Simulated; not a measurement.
## Single-point calculation, with input and output: Sn15O32 (charge −2) (part 1 of 3)

System: Sn15O32 (defect cell, 47 atoms in the cell, total charge −2).
Method: DFT PBE, scalar-relativistic, plane waves, PAW, spin-polarised.

The structure derives from a Materials Project entry.

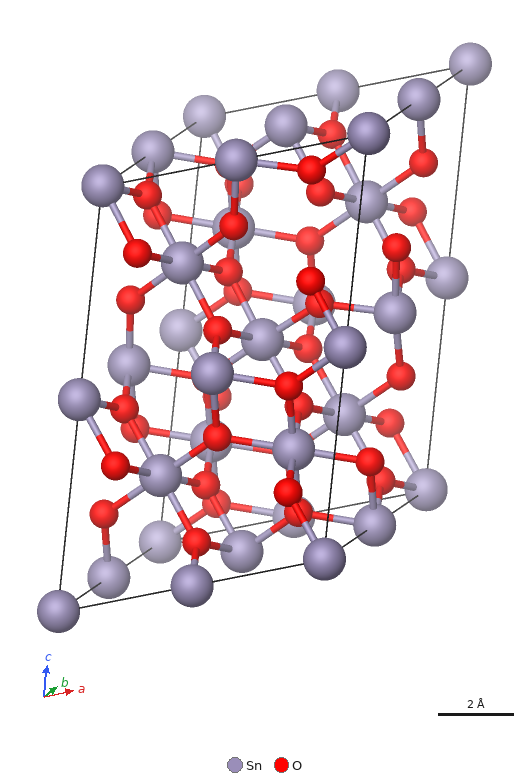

The structure as given in the input (ball-and-stick view of the cell of the calculation, seen slightly off an axis). An atom can appear more than once, as a periodic image. Near neighbours in the periodic cell (some may lie outside the picture): Sn has 6 O at 2.03 to 2.12 Å; O has 2 Sn at 2.03 to 2.07 Å; O has 3 Sn at 2.07 to 2.12 Å.

Input file:
```yaml
crystal:
  lattice:
    - [-4.788004, -4.866582, 3.240898]
    - [-4.788004, 4.866582, 3.240898]
    - [-9.576008, 0.0, -6.481796]
  atoms:
    - { symbol: Sn, position: [-0.0040600107, 0.4953524772, 0.500619086] }
    - { symbol: Sn, position: [0.2505840968, 0.7497962335, 0.7500684807] }
    - { symbol: Sn, position: [0.2499429137, 0.74977719, 0.2499394535] }
    - { symbol: Sn, position: [0.5046410029, 0.0036555695, -0.000363838] }
    - { symbol: Sn, position: [0.498962391, 0.0006581784, 0.4997593285] }
    - { symbol: Sn, position: [0.7504283815, 0.2497812144, 0.2501518283] }
    - { symbol: Sn, position: [0.0013215431, 0.4995522528, 0.0003816745] }
    - { symbol: Sn, position: [0.0031483984, 0.0002493198, 0.0017255812] }
    - { symbol: Sn, position: [0.2486484587, 0.2508206602, 0.7494548665] }
    - { symbol: Sn, position: [0.5013324399, 0.5017764677, -0.0003536279] }
    - { symbol: Sn, position: [0.4962742682, 0.5002826953, 0.4981668493] }
    - { symbol: Sn, position: [0.750285549, 0.7499641762, 0.2501259348] }
    - { symbol: Sn, position: [0.750398681, 0.7495811366, 0.7500769348] }
    - { symbol: Sn, position: [-0.0005320495, -0.0029548646, 0.5002441068] }
    - { symbol: Sn, position: [0.250173716, 0.2497385905, 0.2499350172] }
    - { symbol: O, position: [0.7712500979, 0.0742519365, 0.932273425], spin: 0.47 }
    - { symbol: O, position: [0.0285018935, 0.3506970944, 0.673256331], spin: 0.47 }
    - { symbol: O, position: [0.2697901672, 0.5808564851, 0.9242317325] }
    - { symbol: O, position: [0.2676711812, 0.5787230999, 0.423052366] }
    - { symbol: O, position: [0.5193423202, 0.8288545715, 0.1752036221] }
    - { symbol: O, position: [0.5188477086, 0.8294088326, 0.6738239127] }
    - { symbol: O, position: [0.7684024369, 0.0782049031, 0.4243545189] }
    - { symbol: O, position: [0.0197340892, 0.3287044375, 0.1748102404] }
    - { symbol: O, position: [0.834109194, 0.0143991082, 0.6729982554], spin: 0.42 }
    - { symbol: O, position: [0.0788614681, 0.2663095778, 0.4248076846] }
    - { symbol: O, position: [0.3312372339, 0.5194302612, 0.6744552291], spin: 0.1 }
    - { symbol: O, position: [0.3298247437, 0.5188933216, 0.1737532343] }
    - { symbol: O, position: [0.582196886, 0.7727284214, 0.9255160059], spin: 0.09 }
    - { symbol: O, position: [0.5759393725, 0.7709951065, 0.4230127498] }
    - { symbol: O, position: [0.8303201677, 0.0188927525, 0.1764461379] }
    - { symbol: O, position: [0.0809496245, 0.2692807556, 0.926098851] }
    - { symbol: O, position: [0.6655473458, 0.4851190189, 0.8265072759], spin: 0.42 }
    - { symbol: O, position: [0.9185391012, 0.726134873, 0.5747638801], spin: 0.09 }
    - { symbol: O, position: [0.1701998367, 0.9804434476, 0.8257653284], spin: 0.11 }
    - { symbol: O, position: [0.1707452822, 0.980569517, 0.3260756208] }
    - { symbol: O, position: [0.4215090118, 0.2328648593, 0.0750354383] }
    - { symbol: O, position: [0.4180885552, 0.2312691123, 0.573502106] }
    - { symbol: O, position: [0.6702946329, 0.4808427716, 0.3237777006] }
    - { symbol: O, position: [0.9241809644, 0.7292670976, 0.0769405021] }
    - { symbol: O, position: [0.4687313878, 0.1464090156, 0.8266668529], spin: 0.51 }
    - { symbol: O, position: [0.7288736384, 0.4240793614, 0.566761064], spin: 0.49 }
    - { symbol: O, position: [0.982068643, 0.6704524508, 0.8262071582] }
    - { symbol: O, position: [0.9810006751, 0.6702885674, 0.3249795169] }
    - { symbol: O, position: [0.2325532628, 0.9212128117, 0.0767271121] }
    - { symbol: O, position: [0.230765141, 0.9186392576, 0.5759898769] }
    - { symbol: O, position: [0.4807824423, 0.171160828, 0.3250366317] }
    - { symbol: O, position: [0.7319365243, 0.4213929266, 0.0759393705] }
magnetization:
  spin_polarized: true
total_charge: -2
basis:
  ecutwfc: 420
  fft_grid_basis: typed
kpoints:
  mp_grid: { grid: [2, 2, 1] }
hamiltonian:
  xc: pbe
  pseudopotentials: { kind: paw }
scf:
  occupations: { method: gaussian, width: 0.05 }
output:
  forces: true
  stress: false
  eigenvalues: true
  bader: true
  write_density: true
  volumetric_format: npy
  populations: true
```

Hardware: 4 threads of AMD EPYC (Zen 5), 32 GiB of memory available, shared host.

Run as:
```bash
dft run input.yaml --threads 4 --pin off --max-ram 10240MiB --backend cpu --events-out ev --progress --plain --runs-dir out
```

The program's output:
```
Engine: dft, x86_64-unknown-linux-gnu
Pseudopotentials: kind: paw
Pseudopotential: Sn, paw, valence charge 14, recommended cutoff 420 eV (normal), Sn.paw
Pseudopotential: O, paw, valence charge 6, recommended cutoff 420 eV (normal), O.paw
Functional definition: PBE
  parameter kappa = 0.804
  parameter beta = 0.06672455060314922
  exchange = pbe_x(kappa = kappa, mu = beta*pi^2/3)
  correlation = pbe_c(beta = beta)
Crystal: 47 atoms, lattice volume = 604.135 Å³
Basis set: ecut = 420 eV, 11813 PW (Γ), exchange–correlation on 108×108×160 points (8 copies of the dense FFT grid, shifted against one another)
Bands: 251, of which v1, the nominal top of the filled ones, is band 202 counted from 1 (201 counted from 0)
Symmetry: 1 space group operations
Space group: P1 (ITA 1), of the structure as read, at distance tolerance 8.5e-5 Å
Magnetic group: BNS 1.1 (UNI 1), of the structure as read, at distance tolerance 8.5e-5 Å
k-points: 4
Non-local potential: Sn, projectors of the file, l = 0: 2, l = 1: 2, l = 2: 2, l = 3: 2
Non-local potential: O, projectors of the file, l = 0: 2, l = 1: 2, l = 2: 1
PAW form: soft (Blöchl's): semilocal exchange-correlation on the pseudo side does not see the compensation charge
PAW one-centre angular grid: Sn, 590 points (default); XC on 64 Gauss nodes
PAW one-centre angular grid: O, 110 points (default); XC on 64 Gauss nodes
Initial density: superposition of atomic densities (chi_scale 0.1, normalization cell, long waves kept (reshape's long-wave potential 0.52 eV rms))
Starting moments: Σ|m| = 3.17 μB on 10 of 47 sites
Initial wavefunctions: pseudopotential atomic-orbital guess
Functional: x = pbe(κ = 0.804, μ = 0.2195149727645171), c = pbe(β = 0.06672455060314922)
SCF iter   1: F=—  HF=-108495.831001 eV  |F-HF|=—  |Δ(HF+E_count)|=         —  Δρ=3.89e-2 (↑3.72e-2 ↓3.89e-2)  dr2=2.46e1  dr2_m=3.61e-1  M=2.000 μB ∫|m|=2.416 μB  β_m=0.30  ethr=3.10e-3  ⟨swp⟩=5.0  Hψ=7432  notcnv=0  defer=127
preconditioner: auto → Kerker (q_TF=auto, 2.551 Å⁻¹)  [metal: Δε(μ)=0.008 eV  Ē_g=19.363 eV  σ=0.050 eV  W_gap=0.09  n_scr=170 (ndim 8)  ℏωp=30.4 eV  f_vac=0.012  D(μ)=16.63/eV (n_scr^D=122)]
spin=Collinear: Kerker preconditioning applied to the charge; magnetization (m = ρ↑ − ρ↓) channel mixes plain (no charge-response kernel on spin).
SCF iter   2: F=—  HF=-108492.944795 eV  |F-HF|=—  |Δ(HF+E_count)|=    2.89e0  Δρ=2.93e-2 (↑2.60e-2 ↓2.93e-2)  dr2=1.19e1  dr2_m=3.33e-1  M=2.000 μB ∫|m|=2.357 μB  β_m=0.30  ethr=3.10e-3  ⟨swp⟩=2.0  Hψ=2357  notcnv=0  defer=340
SCF iter   3: F=—  HF=-108491.963012 eV  |F-HF|=—  |Δ(HF+E_count)|=   9.82e-1  Δρ=2.90e-2 (↑1.73e-2 ↓2.90e-2)  dr2=1.02e1  dr2_m=6.81e-1  M=2.000 μB ∫|m|=2.370 μB  β_m=0.30  ethr=2.96e-3  ⟨swp⟩=2.0  Hψ=1792  notcnv=0  defer=340
SCF iter   4: F=—  HF=-108491.291358 eV  |F-HF|=—  |Δ(HF+E_count)|=   6.72e-1  Δρ=1.68e-2 (↑9.90e-3 ↓1.68e-2)  dr2=3.17e0  dr2_m=2.37e-1  M=2.000 μB ∫|m|=2.297 μB  β_m=0.30  ethr=2.53e-3  ⟨swp⟩=2.1  Hψ=2259  notcnv=0  defer=340
SCF iter   5: F=—  HF=-108491.188381 eV  |F-HF|=—  |Δ(HF+E_count)|=   1.03e-1  Δρ=1.16e-2 (↑7.52e-3 ↓1.16e-2)  dr2=1.67e0  dr2_m=1.08e-1  M=2.000 μB ∫|m|=2.264 μB  β_m=0.30  ethr=7.86e-4  ⟨swp⟩=2.0  Hψ=1989  notcnv=0  defer=340
SCF iter   6: F=—  HF=-108491.232472 eV  |F-HF|=—  |Δ(HF+E_count)|=   4.41e-2  Δρ=1.81e-2 (↑3.61e-3 ↓1.81e-2)  dr2=2.96e0  dr2_m=4.34e-1  M=2.000 μB ∫|m|=2.281 μB  β_m=0.30  ethr=4.14e-4  ⟨swp⟩=2.0  Hψ=2145  notcnv=0  defer=340
SCF iter   7: F=—  HF=-108491.255295 eV  |F-HF|=—  |Δ(HF+E_count)|=   2.28e-2  Δρ=1.46e-2 (↑2.77e-3 ↓1.46e-2)  dr2=2.07e0  dr2_m=2.63e-1  M=2.000 μB ∫|m|=2.258 μB  β_m=0.30  ethr=4.14e-4  ⟨swp⟩=1.4  Hψ=2327  notcnv=0  defer=340
SCF iter   8: F=—  HF=-108491.217415 eV  |F-HF|=—  |Δ(HF+E_count)|=   3.79e-2  Δρ=6.13e-3 (↑2.12e-3 ↓6.13e-3)  dr2=3.34e-1  dr2_m=5.22e-2  M=2.000 μB ∫|m|=2.219 μB  β_m=0.30  ethr=4.14e-4  ⟨swp⟩=2.0  Hψ=1768  notcnv=0  defer=340
SCF iter   9: F=—  HF=-108491.228469 eV  |F-HF|=—  |Δ(HF+E_count)|=   1.11e-2  Δρ=5.04e-3 (↑1.86e-3 ↓5.04e-3)  dr2=2.74e-1  dr2_m=3.12e-2  M=2.000 μB ∫|m|=2.213 μB  β_m=0.30  ethr=8.27e-5  ⟨swp⟩=1.5  Hψ=1689  notcnv=0  defer=340
Mixer restart at iter 9: flushing history
spin-set hold released at iteration 9 (site moments contracting): the magnetisation degrees of freedom join the quasi-Newton model from the next iteration; the mixer history was flushed
SCF iter  10: F=—  HF=-108491.244459 eV  |F-HF|=—  |Δ(HF+E_count)|=   1.60e-2  Δρ=6.71e-3 (↑1.64e-3 ↓6.71e-3)  dr2=4.18e-1  dr2_m=5.90e-2  M=2.000 μB ∫|m|=2.212 μB  β_m=0.24  ethr=6.79e-5  ⟨swp⟩=2.0  Hψ=2166  notcnv=0  defer=340
SCF iter  11: F=—  HF=-108491.235625 eV  |F-HF|=—  |Δ(HF+E_count)|=   8.83e-3  Δρ=1.82e-3 (↑1.37e-3 ↓1.82e-3)  dr2=6.95e-2  dr2_m=3.77e-3  M=2.000 μB ∫|m|=2.206 μB  β_m=0.31  ethr=6.79e-5  ⟨swp⟩=1.6  Hψ=1864  notcnv=0  defer=340
SCF iter  12: F=—  HF=-108491.245230 eV  |F-HF|=—  |Δ(HF+E_count)|=   9.61e-3  Δρ=3.06e-3 (↑9.16e-4 ↓3.06e-3)  dr2=1.06e-1  dr2_m=1.40e-2  M=2.000 μB ∫|m|=2.202 μB  β_m=0.12  ethr=1.72e-5  ⟨swp⟩=2.0  Hψ=1684  notcnv=0  defer=340
SCF iter  13: F=—  HF=-108491.248094 eV  |F-HF|=—  |Δ(HF+E_count)|=   2.86e-3  Δρ=1.04e-3 (↑6.66e-4 ↓1.04e-3)  dr2=3.10e-2  dr2_m=1.95e-3  M=2.000 μB ∫|m|=2.198 μB  β_m=0.28  ethr=1.72e-5  ⟨swp⟩=1.4  Hψ=1766  notcnv=0  defer=340
SCF iter  14: F=—  HF=-108491.252639 eV  |F-HF|=—  |Δ(HF+E_count)|=   4.55e-3  Δρ=1.34e-3 (↑3.37e-4 ↓1.34e-3)  dr2=3.05e-2  dr2_m=2.36e-3  M=2.000 μB ∫|m|=2.191 μB  β_m=0.29  ethr=7.66e-6  ⟨swp⟩=2.0  Hψ=2033  notcnv=0  defer=340
SCF iter  15: F=—  HF=-108491.251892 eV  |F-HF|=—  |Δ(HF+E_count)|=   7.47e-4  Δρ=8.89e-4 (↑2.13e-4 ↓8.89e-4)  dr2=1.59e-2  dr2_m=1.04e-3  M=2.000 μB ∫|m|=2.189 μB  β_m=0.36  ethr=7.55e-6  ⟨swp⟩=1.4  Hψ=1669  notcnv=0  defer=340
SCF iter  16: F=—  HF=-108491.251093 eV  |F-HF|=—  |Δ(HF+E_count)|=   7.99e-4  Δρ=7.97e-4 (↑1.90e-4 ↓7.97e-4)  dr2=9.19e-3  dr2_m=9.20e-4  M=2.000 μB ∫|m|=2.188 μB  β_m=0.34  ethr=3.93e-6  ⟨swp⟩=1.5  Hψ=1692  notcnv=0  defer=340
SCF iter  17: F=—  HF=-108491.250798 eV  |F-HF|=—  |Δ(HF+E_count)|=   2.95e-4  Δρ=5.59e-4 (↑1.77e-4 ↓5.59e-4)  dr2=5.68e-3  dr2_m=5.16e-4  M=2.000 μB ∫|m|=2.188 μB  β_m=0.63  ethr=2.28e-6  ⟨swp⟩=1.5  Hψ=1684  notcnv=0  defer=340
SCF iter  18: F=—  HF=-108491.250393 eV  |F-HF|=—  |Δ(HF+E_count)|=   4.05e-4  Δρ=5.55e-4 (↑1.23e-4 ↓5.55e-4)  dr2=4.67e-3  dr2_m=4.10e-4  M=2.000 μB ∫|m|=2.189 μB  β_m=0.61  ethr=1.41e-6  ⟨swp⟩=1.9  Hψ=2208  notcnv=0  defer=342
SCF iter  19: F=—  HF=-108491.250522 eV  |F-HF|=—  |Δ(HF+E_count)|=   1.29e-4  Δρ=1.13e-3 (↑1.20e-4 ↓1.13e-3)  dr2=1.18e-2  dr2_m=1.61e-3  M=2.000 μB ∫|m|=2.189 μB  β_m=0.40  ethr=1.16e-6  ⟨swp⟩=1.9  Hψ=2286  notcnv=0  defer=342  recentre
SCF iter  20: F=—  HF=-108491.250082 eV  |F-HF|=—  |Δ(HF+E_count)|=   4.41e-4  Δρ=3.38e-4 (↑8.23e-5 ↓3.38e-4)  dr2=1.03e-3  dr2_m=1.42e-4  M=2.000 μB ∫|m|=2.189 μB  β_m=0.48  ethr=1.16e-6  ⟨swp⟩=2.0  Hψ=2134  notcnv=0  defer=342
SCF iter  21: F=—  HF=-108491.250047 eV  |F-HF|=—  |Δ(HF+E_count)|=   3.50e-5  Δρ=1.87e-4 (↑5.85e-5 ↓1.87e-4)  dr2=8.07e-4  dr2_m=3.96e-5  M=2.000 μB ∫|m|=2.188 μB  β_m=0.46  ethr=2.54e-7  ⟨swp⟩=1.5  Hψ=1720  notcnv=0  defer=342
SCF iter  22: F=—  HF=-108491.250031 eV  |F-HF|=—  |Δ(HF+E_count)|=   1.53e-5  Δρ=2.59e-4 (↑4.06e-5 ↓2.59e-4)  dr2=6.55e-4  dr2_m=8.78e-5  M=2.000 μB ∫|m|=2.188 μB  β_m=0.37  ethr=2.00e-7  ⟨swp⟩=1.4  Hψ=1669  notcnv=0  defer=342
SCF iter  23: F=—  HF=-108491.250032 eV  |F-HF|=—  |Δ(HF+E_count)|=   4.27e-7  Δρ=1.69e-4 (↑2.90e-5 ↓1.69e-4)  dr2=2.84e-4  dr2_m=4.38e-5  M=2.000 μB ∫|m|=2.188 μB  β_m=0.44  ethr=1.62e-7  ⟨swp⟩=1.5  Hψ=1691  notcnv=0  defer=342
SCF iter  24: F=—  HF=-108491.250027 eV  |F-HF|=—  |Δ(HF+E_count)|=   5.17e-6  Δρ=4.38e-5 (↑2.27e-5 ↓4.38e-5)  dr2=3.72e-5  dr2_m=2.72e-6  M=2.000 μB ∫|m|=2.188 μB  β_m=0.55  ethr=7.03e-8  ⟨swp⟩=1.5  Hψ=1687  notcnv=0  defer=342
SCF iter  25: F=—  HF=-108491.249530 eV  |F-HF|=—  |Δ(HF+E_count)|=   4.97e-4  Δρ=1.18e-4 (↑1.91e-5 ↓1.18e-4)  dr2=1.33e-4  dr2_m=1.65e-5  M=2.000 μB ∫|m|=2.188 μB  β_m=0.55  ethr=9.22e-9  ⟨swp⟩=2.0  Hψ=2580  notcnv=0  defer=342
SCF iter  26: F=—  HF=-108491.249527 eV  |F-HF|=—  |Δ(HF+E_count)|=   2.98e-6  Δρ=4.44e-5 (↑6.93e-6 ↓4.44e-5)  dr2=1.66e-5  dr2_m=2.78e-6  M=2.000 μB ∫|m|=2.188 μB  β_m=0.57  ethr=9.22e-9  ⟨swp⟩=2.0  Hψ=2360  notcnv=0  defer=342
SCF iter  27: F=—  HF=-108491.249528 eV  |F-HF|=—  |Δ(HF+E_count)|=   5.43e-7  Δρ=5.24e-5 (↑7.50e-6 ↓5.24e-5)  dr2=2.57e-5  dr2_m=3.43e-6  M=2.000 μB ∫|m|=2.188 μB  β_m=0.41  ethr=4.10e-9  ⟨swp⟩=2.0  Hψ=2400  notcnv=0  defer=342
SCF iter  28: F=—  HF=-108491.249527 eV  |F-HF|=—  |Δ(HF+E_count)|=   8.50e-7  Δρ=1.84e-5 (↑4.81e-6 ↓1.84e-5)  dr2=3.60e-6  dr2_m=5.52e-7  M=2.000 μB ∫|m|=2.188 μB  β_m=0.54  ethr=4.10e-9  ⟨swp⟩=2.0  Hψ=1785  notcnv=0  defer=342
SCF iter  29: F=—  HF=-108491.249527 eV  |F-HF|=—  |Δ(HF+E_count)|=   4.53e-8  Δρ=1.77e-5 (↑3.10e-6 ↓1.77e-5)  dr2=2.69e-6  dr2_m=4.76e-7  M=2.000 μB ∫|m|=2.188 μB  β_m=0.66  ethr=8.91e-10  ⟨swp⟩=1.2  Hψ=1668  notcnv=0  defer=342
SCF iter  30: F=—  HF=-108491.249527 eV  |F-HF|=—  |Δ(HF+E_count)|=   4.86e-9  Δρ=6.51e-6 (↑1.91e-6 ↓6.51e-6)  dr2=6.41e-7  dr2_m=4.69e-8  M=2.000 μB ∫|m|=2.188 μB  β_m=0.60  ethr=6.65e-10  ⟨swp⟩=1.5  Hψ=1721  notcnv=0  defer=342
SCF iter  31: F=—  HF=-108491.249527 eV  |F-HF|=—  |Δ(HF+E_count)|=   2.83e-8  Δρ=5.00e-6 (↑1.14e-6 ↓5.00e-6)  dr2=2.91e-7  dr2_m=3.28e-8  M=2.000 μB ∫|m|=2.188 μB  β_m=0.71  ethr=1.59e-10  ⟨swp⟩=2.0  Hψ=1815  notcnv=0  defer=342
SCF iter  32: F=—  HF=-108491.249527 eV  |F-HF|=—  |Δ(HF+E_count)|=   4.32e-9  Δρ=5.42e-6 (↑1.01e-6 ↓5.42e-6)  dr2=3.24e-7  dr2_m=3.56e-8  M=2.000 μB ∫|m|=2.188 μB  β_m=0.59  ethr=7.20e-11  ⟨swp⟩=2.0  Hψ=1754  notcnv=0  defer=342
SCF iter  33: F=—  HF=-108491.249527 eV  |F-HF|=—  |Δ(HF+E_count)|=   1.01e-8  Δρ=2.38e-6 (↑5.04e-7 ↓2.38e-6)  dr2=7.24e-8  dr2_m=6.90e-9  M=2.000 μB ∫|m|=2.188 μB  β_m=0.61  ethr=2.48e-11  ⟨swp⟩=13.8  Hψ=9753  notcnv=0
SCF iter  34: F=—  HF=-108491.249527 eV  |F-HF|=—  |Δ(HF+E_count)|=   4.16e-9  Δρ=1.57e-6 (↑3.13e-7 ↓1.57e-6)  dr2=3.03e-8  dr2_m=2.75e-9  M=2.000 μB ∫|m|=2.188 μB  β_m=0.49  ethr=1.79e-11  ⟨swp⟩=2.6  Hψ=3876  notcnv=0
SCF iter  35: F=-108491.249527 eV  HF=-108491.249527 eV  |F-HF|=8.19e-9  |Δ(HF+E_count)|=   1.27e-9  Δρ=5.78e-7 (↑2.02e-7 ↓5.78e-7)  dr2=1.01e-8  dr2_m=3.75e-10  M=2.000 μB ∫|m|=2.188 μB  ethr=7.50e-12  ⟨swp⟩=2.0  Hψ=2900  notcnv=0
SCF 1 converged in 35 iterations: F = -108491.249527 eV  dr2 = 1.01e-8
  greatest PAW one-centre occupation: 0.996 electrons in one spin orbital (limit 2), on the Sn atom at site 2 (counted from 0), in its partial waves of l = 2
```

The run behind this (47 atoms in its input) took 84 s on 4 threads of AMD EPYC 9R45 (Zen 5). The machine was shared, so the time is rough. The program was a development build.
